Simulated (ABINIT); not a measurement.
## GaN (P6_3mc): G0W0 in ABINIT against the plane-wave cutoff

Wanted: the cheapest plane-wave cutoff that holds the gap of GaN (P6_3mc).

Main program and level: ABINIT 10.8.3; PBE and many-body steps on it, plane waves.

The database entry behind the starting cell differs from later determinations by our own check (about 0.3 % short, ideal inner coordinate), so it need not match the best structure at ambient conditions.

### 1. Starting point

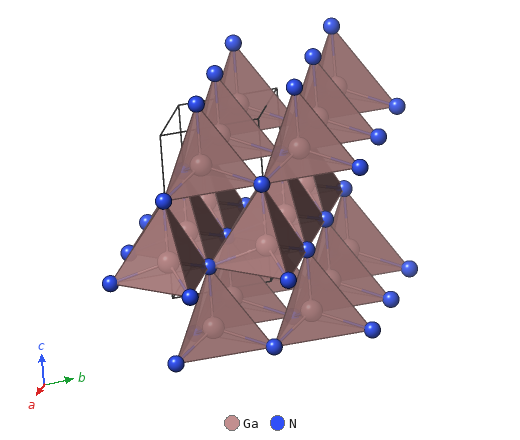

Start, viewed slightly off an axis; gallium pink, nitrogen blue. 3×2×1 cells are drawn. Some periodic images of atoms are drawn too.

Structure file:

```cif
data_structure
_symmetry_space_group_name_H-M 'P 1'
_symmetry_Int_Tables_number 1
_cell_length_a 3.1800
_cell_length_b 3.1800
_cell_length_c 5.1660
_cell_angle_alpha 90.000
_cell_angle_beta 90.000
_cell_angle_gamma 120.000
_cell_volume 45.24
loop_
_atom_site_label
_atom_site_type_symbol
_atom_site_fract_x
_atom_site_fract_y
_atom_site_fract_z
_atom_site_occupancy
Ga1 Ga 0.33333 0.66667 0.00000 1
Ga2 Ga 0.66667 0.33333 0.50000 1
N3 N 0.33333 0.66667 0.37500 1
N4 N 0.66667 0.33333 0.87500 1
```

The cell and positions come from the Crystallography Open Database and are kept as given unless a step says otherwise.

### 2. Empty states on the mesh, 3×3×2 mesh, 161 bands

This step: ABINIT 10.8.3; DFT, PBE, plane waves, norm-conserving pseudopotentials.

The sums over transitions need many empty states on a uniform mesh; this step solves for them.

Contents of run.abi:

```
acell 3*1.0 Angstrom
rprim 
  3.179999999980 0.000000000005 0.000000000000
  -1.589999999994 2.753960784015 0.000000000000
  0.000000000000 0.000000000000 5.166000000000
ntypat 2
znucl 31 7
natom 4
typat 1 1 2 2
xred 
  0.333333333333 0.666666666667 0.000000000000
  0.666666666667 0.333333333333 0.500000000000
  0.333333333333 0.666666666667 0.375000000000
  0.666666666667 0.333333333333 0.875000000000
pp_dirpath "pseudos"
pseudos "Ga.upf, N.upf"
ecut 36
ngkpt 3 3 2
nshiftk 1
shiftk 0 0 0
kptopt 1
chksymbreak 0
irdden 1
istwfk *1
nband 161
prtvol 0
optdriver 6
gwr_task "HDIAGO"
paral_kgb 0
occopt 1
indata_prefix "in"
outdata_prefix "out"
tmpdata_prefix "tmp"
```

Started as:

```sh
$ OMP_NUM_THREADS=1 mpirun -n 8 abinit run.abi > log
```

Numbers of over 12 decimals in the logs are rounded to 6 here.

The program printed:

```text
.Version 10.8.3 of ABINIT. v10.8.2 released Aug 2026.

 Symmetries : space group P6_3 m c (#186); Bravais hP (primitive hexag.)
[... echo of the input left out ...]
== DATASET  1 ==================================================================
-   mpi_nproc: 8, omp_nthreads: 1 (-1 if OMP is not activated)

--- !DatasetInfo
iteration_state: {dtset: 1, }
dimensions: {natom: 4, nkpt: 6, mband: 161, nsppol: 1, nspinor: 1, nspden: 1, mpw: 3162, }
cutoff_energies: {ecut:  36.0, pawecutdg:  -1.0, }
[...]
Direct band gap semiconductor
 Fundamental gap:     2.006 (eV)
   VBM:     5.475 (eV) at k: [ 0.0000E+00,  0.0000E+00,  0.0000E+00]
   CBM:     7.481 (eV) at k: [ 0.0000E+00,  0.0000E+00,  0.0000E+00]
 Direct gap:         2.006 (eV) at k: [ 0.0000E+00,  0.0000E+00,  0.0000E+00]

== END DATASET(S) ==============================================================
================================================================================

 -outvars: echo values of variables after computation  --------
           etotal      0.0000000000E+00
            nband         161
             nkpt           6
          spgroup         186
 [... the other variables as echoed above ...]

 Calculation completed.
```

Elapsed: 29 s, on 8 MPI ranks of Intel Xeon Platinum 8488C (Sapphire Rapids), shared host; peak memory 4.3 GiB.

This step gave:

```
gap                                                           : 2.006 eV
k of the valence top                                          : 0, 0, 0
k of the conduction bottom                                    : 0, 0, 0
least direct gap                                              : 2.006 eV
k points computed                                             : 6
lowest point of the top converged band, above the valence top : 109.4511 eV
```

On this mesh the gap is 2.006 eV.

The density comes from a self-consistent run that is not shown.

### 3. Empty states on the mesh, 3×3×2 mesh, 60 bands

run.abi, as its differences from that of step 2:

```diff
@@ -16,3 +16,3 @@
 pseudos "Ga.upf, N.upf"
-ecut 36
+ecut 22
 ngkpt 3 3 2
@@ -24,3 +24,3 @@
 istwfk *1
-nband 161
+nband 60
 prtvol 0
```

The program printed:

```text
[banner, memory and clock lines left out]
.Version 10.8.3 of ABINIT. v10.8.2 released Aug 2026.

 Symmetries : space group P6_3 m c (#186); Bravais hP (primitive hexag.)
[... echo of the input left out ...]
== DATASET  1 ==================================================================
-   mpi_nproc: 8, omp_nthreads: 1 (-1 if OMP is not activated)

--- !DatasetInfo
iteration_state: {dtset: 1, }
dimensions: {natom: 4, nkpt: 6, mband: 60, nsppol: 1, nspinor: 1, nspden: 1, mpw: 1520, }
cutoff_energies: {ecut:  22.0, pawecutdg:  -1.0, }
[...]
Integrated=    3.6000E+01

 === KS gaps after direct diagonalization ===
 Direct band gap semiconductor
 Fundamental gap:     1.882 (eV)
   VBM:     5.595 (eV) at k: [ 0.0000E+00,  0.0000E+00,  0.0000E+00]
   CBM:     7.477 (eV) at k: [ 0.0000E+00,  0.0000E+00,  0.0000E+00]
 Direct gap:         1.882 (eV) at k: [ 0.0000E+00,  0.0000E+00,  0.0000E+00]

== END DATASET(S) ==============================================================

 -outvars: echo values of variables after computation  --------
           etotal      0.0000000000E+00
            nband          60
             nkpt           6
          spgroup         186
 [... the other variables as echoed above ...]

 Calculation completed.
```

It took 7.6 s on 8 MPI ranks; peak memory 1.1 GiB; 56 s of CPU time.

Numbers from this step:

* gap: 1.882 eV
* k of the valence top: 0, 0, 0
* k of the conduction bottom: 0, 0, 0
* least direct gap: 1.882 eV
* k points computed: 6
* lowest point of the top converged band, above the valence top: 39.58 eV

On this mesh the gap is 1.882 eV.

### 4. Empty states on the mesh, 3×3×2 mesh, 56 bands

run.abi, as its differences from that of step 3:

```diff
@@ -16,3 +16,3 @@
 pseudos "Ga.upf, N.upf"
-ecut 22
+ecut 29
 ngkpt 3 3 2
@@ -22,10 +22,10 @@
 chksymbreak 0
+iscf -2
 irdden 1
 istwfk *1
-nband 60
+nband 56
+nbdbuf 4
+tolwfr 1e-09
+nstep 60
 prtvol 0
-optdriver 6
-gwr_task "HDIAGO"
-paral_kgb 0
-occopt 1
 indata_prefix "in"
```

The program printed:

```text
.Version 10.8.3 of ABINIT. v10.8.2 released Aug 2026.

 Symmetries : space group P6_3 m c (#186); Bravais hP (primitive hexag.)
[... echo of the input left out ...]
== DATASET  1 ==================================================================
-   mpi_nproc: 8, omp_nthreads: 1 (-1 if OMP is not activated)
-    --> not optimal distribution: autoparal keyword recommended in input file <--

--- !DatasetInfo
iteration_state: {dtset: 1, }
dimensions: {natom: 4, nkpt: 6, mband: 56, nsppol: 1, nspinor: 1, nspden: 1, mpw: 2316, }
cutoff_energies: {ecut:  29.0, pawecutdg:  -1.0, }
[...]
1.27523    1.28210    1.41310    1.41310    1.47737    1.55407    1.55407    1.62445
   1.62445    1.62921    1.73422    1.74335    1.89051    1.94066    1.94067    1.99953
 prteigrs : prtvol=0 or 1, do not print more k-points.

== END DATASET(S) ==============================================================
================================================================================

 -outvars: echo values of variables after computation  --------
            nband          56
             nkpt           6
          spgroup         186
 [... the other variables as echoed above ...]

 Calculation completed.
```

It took 7.4 s on 8 MPI ranks; peak memory 0.52 GiB; 56 s of CPU time.

Numbers from this step:

```
gap                                                           : 1.994 eV
k of the valence top                                          : 0, 0, 0
k of the conduction bottom                                    : 0, 0, 0
least direct gap                                              : 1.994 eV
k points computed                                             : 6
lowest point of the top converged band, above the valence top : 39.38 eV
```

On this mesh the gap is 1.994 eV.

### 5. Empty states on the mesh, 3×3×2 mesh, 56 bands

run.abi, as its differences from that of step 4:

```diff
@@ -16,3 +16,3 @@
 pseudos "Ga.upf, N.upf"
-ecut 29
+ecut 45
 ngkpt 3 3 2
```

The program printed:

```text
.Version 10.8.3 of ABINIT. v10.8.2 released Aug 2026.

 Symmetries : space group P6_3 m c (#186); Bravais hP (primitive hexag.)
[... echo of the input left out ...]
== DATASET  1 ==================================================================
-   mpi_nproc: 8, omp_nthreads: 1 (-1 if OMP is not activated)
-    --> not optimal distribution: autoparal keyword recommended in input file <--

--- !DatasetInfo
iteration_state: {dtset: 1, }
dimensions: {natom: 4, nkpt: 6, mband: 56, nsppol: 1, nspinor: 1, nspden: 1, mpw: 4419, }
cutoff_energies: {ecut:  45.0, pawecutdg:  -1.0, }
[...]
1.27495    1.28061    1.41234    1.41234    1.47698    1.55254    1.55254    1.62065
   1.62065    1.62900    1.73058    1.73994    1.89025    1.93781    1.93783    1.99956
 prteigrs : prtvol=0 or 1, do not print more k-points.

== END DATASET(S) ==============================================================
================================================================================

 -outvars: echo values of variables after computation  --------
            nband          56
             nkpt           6
          spgroup         186
 [... the other variables as echoed above ...]

 Calculation completed.
```

The job ended after 12 s (8 MPI ranks; peak memory 0.59 GiB; 89 s of CPU time).

Numbers from this step:

* gap: 2.006 eV
* k of the valence top: 0, 0, 0
* k of the conduction bottom: 0, 0, 0
* least direct gap: 2.006 eV
* k points computed: 6
* lowest point of the top converged band, above the valence top: 39.36 eV

On this mesh the gap is 2.006 eV.

### 6. Screening, 3×3×2 mesh, 52 bands, screening to 130.6 eV

The RPA dielectric matrix is built and inverted for each q.

This step: RPA screening on PBE, plane waves, norm-conserving pseudopotentials.

run.abi, as its differences from that of step 5:

```diff
@@ -16,3 +16,3 @@
 pseudos "Ga.upf, N.upf"
-ecut 45
+ecut 22
 ngkpt 3 3 2
@@ -22,10 +22,11 @@
 chksymbreak 0
-iscf -2
-irdden 1
 istwfk *1
-nband 56
-nbdbuf 4
-tolwfr 1e-09
-nstep 60
-prtvol 0
+occopt 1
+irdwfk 1
+optdriver 3
+nband 52
+ecuteps 4.8
+inclvkb 2
+awtr 1
+symchi 1
 indata_prefix "in"
```

The program printed:

```text
.Version 10.8.3 of ABINIT. v10.8.2 released Aug 2026.

 Symmetries : space group P6_3 m c (#186); Bravais hP (primitive hexag.)
[... echo of the input left out ...]
== DATASET  1 ==================================================================
-   mpi_nproc: 8, omp_nthreads: 1 (-1 if OMP is not activated)

--- !DatasetInfo
iteration_state: {dtset: 1, }
dimensions: {natom: 4, nkpt: 6, mband: 52, nsppol: 1, nspinor: 1, nspden: 1, mpw: 1520, }
cutoff_energies: {ecut:  22.0, pawecutdg:  -1.0, }
electrons: {nelect:   3.60000000E+01, charge:   0.00000000E+00, occopt:   1.00000000E+00, tsmear:   1.00000000E-02, }

 SCREENING: Calculation of the susceptibility and dielectric matrices

 Based on a program developped by R.W. Godby, V. Olevano, G. Onida, and L. Reining.
 Incorporated in ABINIT by V. Olevano, G.-M. Rignanese, and M. Torrent.
.Using double precision arithmetic ; gwpc =  8

[... cell and pseudopotentials left out ...]
--------------------------------------------------------------------------------

 ==== K-mesh for the wavefunctions ====
 Number of points in the irreducible wedge :     6
[... list of points left out ...]
 Together with 12 symmetry operations and time-reversal symmetry
 yields    18 points in the full Brillouin Zone.

 ==== Q-mesh for the screening function ====
 Number of points in the irreducible wedge :     6
[... list of points left out ...]
 Together with 12 symmetry operations and time-reversal symmetry
 yields    18 points in the full Brillouin Zone.

 setmesh: FFT mesh size selected  =    18x   18x   32
          total number of points  =        10368

 vcoul_init : cutoff-mode = AUXILIARY_FUNCTION
 q-points for optical limit:   1
     1)      0.000010    0.000020    0.000030

- screening: taking advantage of time-reversal symmetry
- Maximum band index for partially occupied states nbvw = 18
- Remaining bands to be divided among processors   nbcw = 34
- Number of bands treated by each node ~4

 Number of electrons calculated from density =   36.0000; Expected =   36.0000
 average of density, n =  0.117914
 r_s =    1.2651
 omega_plasma =   33.1237 [eV]

 calculating chi0 at frequencies [eV] :
  1    0.000000E+00    0.000000E+00
  2    0.000000E+00    3.312371E+01

--------------------------------------------------------------------------------
  q-point number  1        q = ( 0.000000, 0.000000, 0.000000) [r.l.u.]
--------------------------------------------------------------------------------
[... chi0 elements left out ...]
 For q-point:  0.000010 0.000020 0.000030
  dielectric constant =  10.2457
  dielectric constant without local fields =  10.9693

  Average fulfillment of the sum rule on Im[epsilon] for q-point    1 :     34.07  [%]
[... wings left out ...]
  q-point number  2        q = ( 0.333333, 0.000000, 0.000000) [r.l.u.]
--------------------------------------------------------------------------------
[... chi0 elements left out ...]
  Average fulfillment of the sum rule on Im[epsilon] for q-point    2 :     40.80  [%]

 [... 4 further q-points ...]
```

Wall time 5.6 s (8 MPI ranks); peak memory 0.4 GiB.

Numbers from this step:

```yaml
eps_infinity_with_local_fields_on_this_mesh_along_the_program_s_q_direction: 10.25
the_same_without_local_fields: 10.97
plasma_frequency: 33.12 eV
plane_waves_in_the_screening_matrix: 147
```

Local fields lower ε∞ by 7 %. On a Γ-centred mesh this coarse the value itself is usually too large, while a short band sum pulls it down.

### 7. 22 Ha

This step: G0W0 on PBE, plane waves, norm-conserving pseudopotentials.

run.abi, as its differences from that of step 6:

```diff
@@ -25,8 +25,15 @@
 irdwfk 1
-optdriver 3
+optdriver 4
 nband 52
+gwcalctyp 0
+ecutsigx 22
+symsigma 1
+nkptgw 1
+kptgw 
+  0.0000000000 0.0000000000 0.0000000000
+bdgw 
+  17 20
 ecuteps 4.8
-inclvkb 2
-awtr 1
-symchi 1
+irdscr 1
+ppmodel 1
 indata_prefix "in"
```

The program printed:

```text
.Version 10.8.3 of ABINIT. v10.8.2 released Aug 2026.

 Symmetries : space group P6_3 m c (#186); Bravais hP (primitive hexag.)
[... echo of the input left out ...]
== DATASET  1 ==================================================================
-   mpi_nproc: 8, omp_nthreads: 1 (-1 if OMP is not activated)

--- !DatasetInfo
iteration_state: {dtset: 1, }
dimensions: {natom: 4, nkpt: 6, mband: 52, nsppol: 1, nspinor: 1, nspden: 1, mpw: 1520, }
cutoff_energies: {ecut:  22.0, pawecutdg:  -1.0, }
electrons: {nelect:   3.60000000E+01, charge:   0.00000000E+00, occopt:   1.00000000E+00, tsmear:   1.00000000E-02, }

 SIGMA: Calculation of the GW corrections

 Based on a program developped by R.W. Godby, V. Olevano, G. Onida, and L. Reining.
 Incorporated in ABINIT by V. Olevano, G.-M. Rignanese, and M. Torrent.
.Using double precision arithmetic ; gwpc =  8

[... cell and pseudopotentials left out ...]
--------------------------------------------------------------------------------

 ==== K-mesh for the wavefunctions ====
 Number of points in the irreducible wedge :     6
[... list of points left out ...]
 Together with 12 symmetry operations and time-reversal symmetry
 yields    18 points in the full Brillouin Zone.

 ==== Q-mesh for screening function ====
 Number of points in the irreducible wedge :     6
[... list of points left out ...]
 Together with 12 symmetry operations and time-reversal symmetry
 yields    18 points in the full Brillouin Zone.

 vcoul_init : cutoff-mode = AUXILIARY_FUNCTION
 q-points for optical limit:   1
     1)      0.000010    0.000020    0.000030
 setmesh: FFT mesh size selected  =    27x   27x   48
          total number of points  =        34992

 Number of electrons calculated from density =   36.0000; Expected =   36.0000
 average of density, n =  0.117914
 r_s =    1.2651
 omega_plasma =   33.1237 [eV]

 === KS Band Gaps ===
  >>>> For spin  1
   Minimum direct gap =   1.8823 [eV], located at k-point      :   0.0000  0.0000  0.0000
   Fundamental gap    =   1.8823 [eV], Top of valence bands at :   0.0000  0.0000  0.0000
                                       Bottom of conduction at :   0.0000  0.0000  0.0000
 SIGMA fundamental parameters:
 PLASMON POLE MODEL  1
 number of plane-waves for SigmaX                 1509
 number of plane-waves for SigmaC and W            147
 number of plane-waves for wavefunctions          1509
 number of bands                                    52
 number of independent spin polarizations            1
 number of spinorial components                      1
 number of k-points in IBZ                           6
 number of q-points in IBZ                           6
 number of symmetry operations                      12
 number of k-points in BZ                           18
 number of q-points in BZ                           18
 number of frequencies for dSigma/dE                 9
 frequency step for dSigma/dE [eV]                0.25
 number of omega for Sigma on real axis              0
 max omega for Sigma on real axis  [eV]           0.00
 zcut for avoiding poles [eV]                     0.10

 EPSILON^-1 parameters (SCR file):
 dimension of the eps^-1 matrix on file            147
 dimension of the eps^-1 matrix used               147
 number of plane-waves for wavefunctions          1509
 number of bands                                    52
 number of q-points in IBZ                           6
 number of frequencies                               2
 number of real frequencies                          1
 number of imag frequencies                          1

 matrix elements of self-energy operator (all in [eV])

 Perturbative Calculation

--- !SelfEnergy_ee
iteration_state: {dtset: 1, }
kpoint     : [   0.000,    0.000,    0.000, ]
spin       : 1
KS_gap     :    1.882
QP_gap     :    1.987
Delta_QP_KS:    0.105
data: !SigmaeeData |
     Band     E0 <VxcDFT>   SigX SigC(E0)      Z dSigC/dE  Sig(E)    E-E0       E
       17   5.595 -18.274 -21.172   3.818   0.797  -0.255 -17.541   0.733   6.328
       18   5.595 -18.274 -21.172   3.818   0.797  -0.255 -17.541   0.733   6.328
       19   7.477 -14.062  -9.617  -3.421   0.818  -0.222 -13.224   0.838   8.315
       20   9.773 -13.538  -8.481  -3.899   0.828  -0.208 -12.580   0.958  10.732

== END DATASET(S) ==============================================================
================================================================================

 -outvars: echo values of variables after computation  --------
           etotal      0.0000000000E+00
            nband          52
             nkpt           6
          spgroup         186
 [... the other variables as echoed above ...]

 Calculation completed.
```

Elapsed: 3.2 s, on 8 MPI ranks; peak memory 0.64 GiB.

This step gave:

| Item | Value |
| --- | --- |
| G0W0 gap on the points computed | 1.987 eV |
| starting gap on the mesh | 1.882 eV |
| k of the valence top | 0, 0, 0 |
| k of the conduction bottom | 0, 0, 0 |
| Z at the valence top | 0.797 |
| Z at the conduction bottom | 0.818 |
| least direct G0W0 gap on the computed points | 1.987 eV |

(Continued in part 2 of 2.)

[Paths, hosts, dates, memory and timing lines, banners, echoed tables and standing remarks are left out of the program output.]

[Logs are printed without paths, hosts, clocks, repeated set-up lines and the standing remarks that a program may print on its own settings, such as how far it seeks lower states.]

[Runs of the session that timed out or met a known fault of the program may be left out.]

[Hosts, paths, dates, database ids (printed as entryN), source tags and the programs' standing remarks are cut or masked in the printed files.]

[G0W0 gaps are taken among the corrected bands and points alone; a level outside them can change the order at an edge.]

[Where the unnamed code stands beside ABINIT at settings called matched, ABINIT's density can come from a denser mesh and the files from another edition; pairs whose starting gaps differed by over 0.03 eV were left out, so agreement reads better than it is.]
